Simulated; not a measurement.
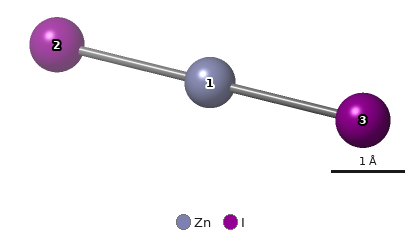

The structure (ball-and-stick view, seen at a tilt; atoms are numbered from 1 in the order of the input). Sticks mark near contacts.

## Run report: ZnI2, single-point calculation

- system: ZnI2
- method: RKS LC-wPBE with omega 0.2 1/bohr/def2-TZVP

The geometry comes from this level: PBE0-D4/def2-TZVP.

### Input file
```yaml
crystal:
  periodic: [false, false, false]
  atoms:
    - {symbol: Zn, position_ang: [-0.000032, -0.000069, -0.000000]}
    - {symbol: I, position_ang: [2.219552, -0.951771, 0.048017]}
    - {symbol: I, position_ang: [-2.219520, 0.951840, -0.048017]}
basis:
  gaussian: {orbitals: def2-TZVP, initial_orbitals: start.molden}
hamiltonian: {xc: {name: LC-wPBE, parameters: {omega: 0.2/bohr}}}
scf: {omitted_lower_state_checks: [starts]}
output: {orbitals: {seedname: orbitals}}
```

Run on 4 threads of Arm Neoverse N1, 23 GiB of memory available, shared host.

Launched with:
```bash
dft run in.yaml --threads 4 --pin off --events-out ev --progress --plain --max-ram 3916MiB
```

### Output
```
Functional definition: LC-wPBE
  name "LC-wPBE"
  cite "Vydrov & Scuseria, J. Chem. Phys. 125, 234109 (2006) doi:10.1063/1.2409292"
  cite "Heyd & Scuseria, J. Chem. Phys. 120, 7274 (2004) doi:10.1063/1.1668634"
  cite "Ernzerhof & Perdew, J. Chem. Phys. 109, 3313 (1998) doi:10.1063/1.476928"
  cite "Perdew, Burke & Ernzerhof, Phys. Rev. Lett. 77, 3865 (1996) doi:10.1103/PhysRevLett.77.3865"
  parent pbe
  parameter omega = 0.4/bohr
  exchange = pbe_x_sr(omega) + exact_x_lr(omega)
  correlation = pbe_c
  with omega = 0.2/bohr from the input
these checks for a lower state are left out or cut short: starts
1194 factors; their error is unknown
122 factors; integrals over basis functions are off by at most 1.8e-4 eV
mean field evaluation 1: about -64618.3909 eV, gradient 8.9e0 eV
mean field evaluation 2: about -64618.4814 eV, gradient 1.5e-1 eV
mean field evaluation 4: about -64618.4600 eV, gradient 6.1e-5 eV
mean field -64618.45999996 eV, -2374.6846050333 hartree, gradient 6.7e-5 eV, S^2 0.000000; 0 other end points of the search recorded, 0 dependent functions left out
reference -64618.45999998 eV, -2374.6846050339 hartree; 40, 40 occupied and 108, 108 virtual orbitals, 1194 factors
Total energy: -64618.45999998 eV, -2374.6846050339 hartree
Checks for a lower state left out: starts
```

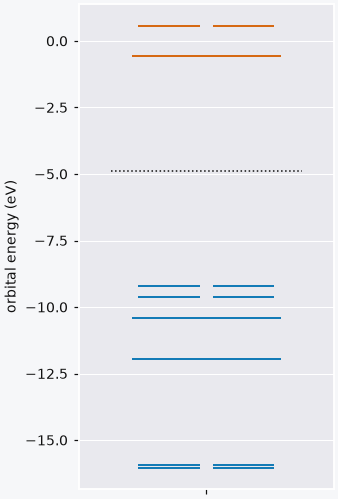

Orbital energies near the frontier; the dotted line parts filled from empty levels, and levels within 0.02 eV of each other stand side by side. Highest filled −9.21 eV, lowest empty −0.57 eV, 8.64 eV apart.

### Results in brief

| quantity | value |
| --- | --- |
| outcome | converged |
| total energy | −64618.4600 eV |
| SCF solution under orbital rotations | stable |
| HOMO | −9.21 eV |
| LUMO | −0.57 eV |
| wall time | 2.1 s (CPU time 7.2 s) |
| peak memory | 0.33 GiB |
